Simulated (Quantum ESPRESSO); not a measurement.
# Band structure of HfO₂

HfO₂ (space group P4₂/nmc, No. 137), a = 3.558 Å and c = 5.172 Å. The plot shows bands taken from a PBE calculation by Quantum ESPRESSO (a plane-wave cutoff of 980 eV). Dots are the computed points. Zero is the top of the valence band.

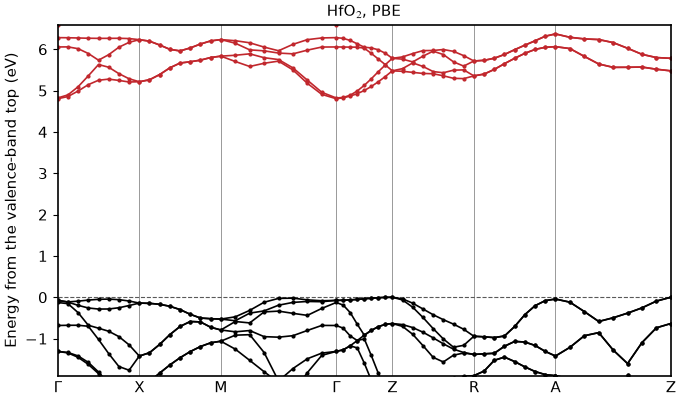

On the lines shown, the highest filled state is at Z, the lowest empty one at Γ. That makes an indirect gap of 4.80 eV. Vertical transitions start at 4.88 eV, at Γ. Gaps from PBE tend to fall short of measured ones, often by a third or more. No spin–orbit coupling is included, which for Hf changes the bands noticeably. Pure HfO₂ takes this form only at high temperature.

| point | highest filled (eV) | lowest empty (eV) | difference (eV) |
| --- | --- | --- | --- |
| Γ | −0.08 | 4.80 | 4.88 |
| X | −0.14 | 5.21 | 5.36 |
| M | −0.53 | 5.83 | 6.36 |
| Z | 0.00 | 5.48 | 5.48 |
| R | −0.94 | 5.36 | 6.30 |
| A | −0.04 | 6.06 | 6.11 |

Measured cost of this study's runs, whether or not they are used above (Quantum ESPRESSO's pw.x, PBE, HfO2, 6 atoms, cutoff 72 Ry), all on 4 MPI ranks of Arm Neoverse V2, shared host:

| run | k-mesh | wall time |
| --- | --- | --- |
| SCF | 6×6×4 | 25 s |
| bands at fixed density | – | 13 s |

Each time is that of one step. Some steps read the files of earlier runs, which need not all be listed here.

[This study's Quantum ESPRESSO runs used version 7.5.]
